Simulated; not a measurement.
# MgI₂: density of states, r²SCAN, LDA and PBEsol

MgI₂, trigonal, space group P3̄m1 (No. 164); a = 4.140 Å and c = 6.880 Å. The same cell was run with r²SCAN, LDA and PBEsol. Each set counts from its own valence-band top. Curves are smoothed (Gaussian, σ = 0.1 eV).

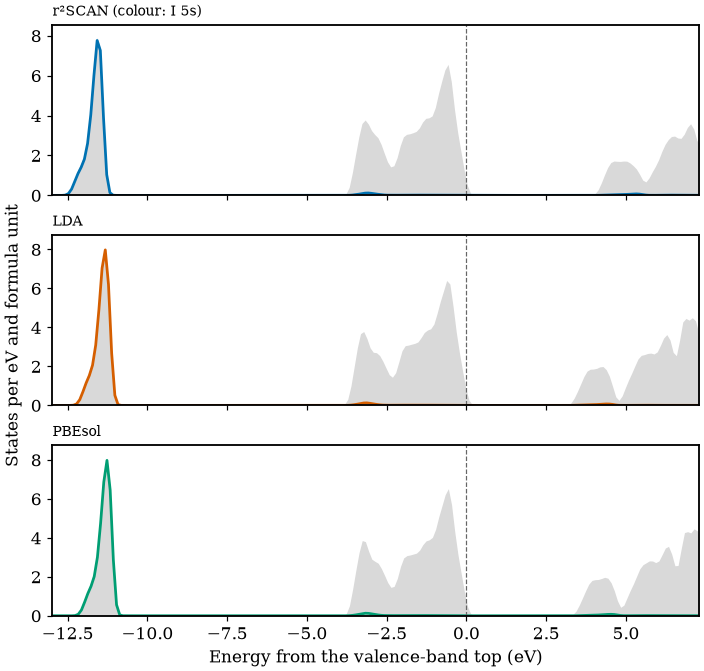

Means are taken over the group of filled bands that holds most of a shell.

| level | gap (eV) | mean energy of filled I 5s (eV) | mean energy of filled I 5p (eV) |
| --- | --- | --- | --- |
| r²SCAN | 4.12 | −11.66 | −1.56 |
| LDA | 3.33 | −11.43 | −1.55 |
| PBEsol | 3.44 | −11.38 | −1.55 |

r²SCAN gives the widest gap, 4.12 eV, and LDA the narrowest, 3.33 eV. Counted from the valence-band top, the filled I 5s states lie at −11.38 eV on average with PBEsol and at −11.66 eV with r²SCAN.

Spin–orbit coupling is left out; with I it would split and shift some states.

Values given without a source come from calculations.

Measured cost of the runs behind these results (SCF, bands and DOS, MgI2, 3 atoms, k-mesh 6×6×4, dense mesh 12×12×8), all on 2 threads of AMD EPYC 7R43 (Zen 3), shared host:

| level | cutoff | wall time |
| --- | --- | --- |
| r2SCAN | 500 eV | 55 s |
| LDA | 420 eV | 29 s |
| PBEsol | 420 eV | 27 s |
